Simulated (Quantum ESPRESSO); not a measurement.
# Counting the atoms in a cell of BaSi

BaSi in the orthorhombic space group Cmcm; a = 4.944 Å, b = 11.950 Å and c = 4.079 Å. This is the relaxed structure, by PBEsol in Quantum ESPRESSO.

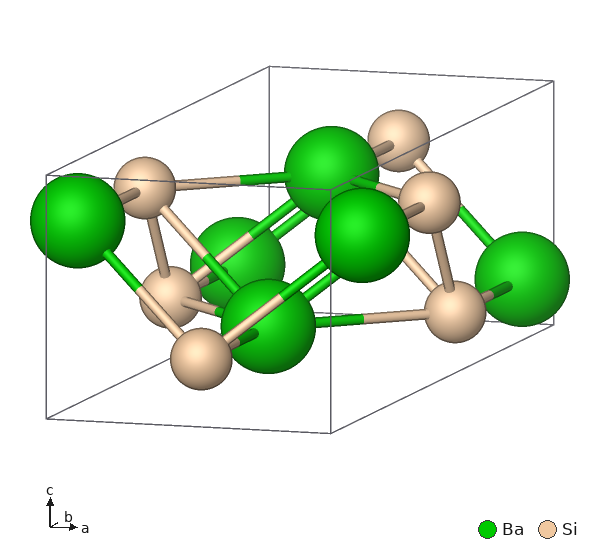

The picture shows more atoms than one cell owns: a corner is shared by eight cells, an edge by four and a face by two. That gives:

```
element      place  drawn  share of each  atoms
     Ba  on a face      4            1/2      2
     Ba     inside      2              1      2
     Si  on a face      4            1/2      2
     Si     inside      2              1      2
```

So the cell holds 4 Ba and 4 Si, which is four formula units of BaSi.

Its volume is 241.01 Å³ and the atoms in it weigh 661.65 u, so the density is 661.65 × 1.6605 / 241.01 = 4.56 g/cm³.

The run (Quantum ESPRESSO's pw.x, cell relaxation, PBEsol, BaSi, 4 atoms, k-mesh 10×10×10, cutoff 612.3 eV) took 6.7 min on 8 MPI ranks of Intel Xeon Platinum 8488C (Sapphire Rapids), shared host.

[This study's Quantum ESPRESSO runs used version 7.5.]
